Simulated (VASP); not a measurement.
# Vibrational modes of ZrSiS

ZrSiS, tetragonal, space group P4/nmm (No. 129), with a = 3.517 Å and c = 8.051 Å. The arrows show how the atoms move in three of the vibrations at the zone centre; half a period later all arrows turn round. Modes computed with PBEsol in VASP (8 × 8 × 4 k-points), at the computed lattice constants.

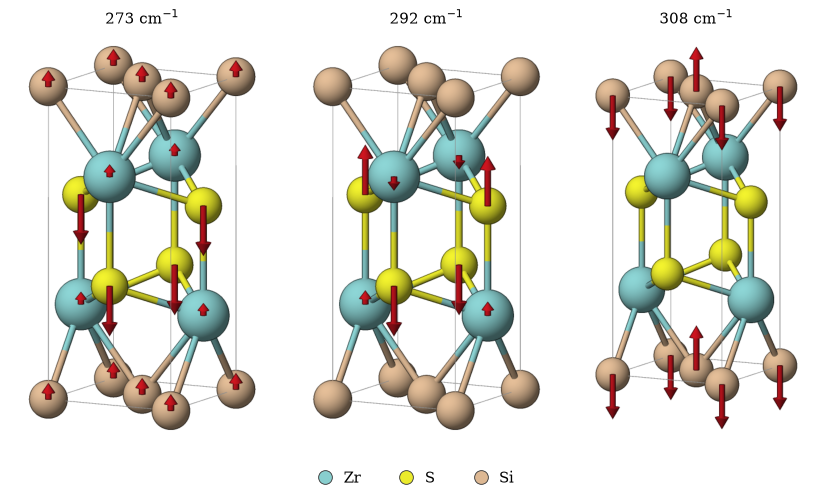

- The mode at 273 cm⁻¹: S has 79 % of the kinetic energy.
- The mode at 292 cm⁻¹: only Zr and S atoms move.
- The mode at 308 cm⁻¹: only Si atoms move.

Run time: 2.2 min on 8 MPI ranks of Intel Xeon 6975P-C (Granite Rapids), shared host (VASP, finite displacements, PBEsol, ZrSiS, 6 atoms, k-mesh 8×8×4, cutoff 450 eV).
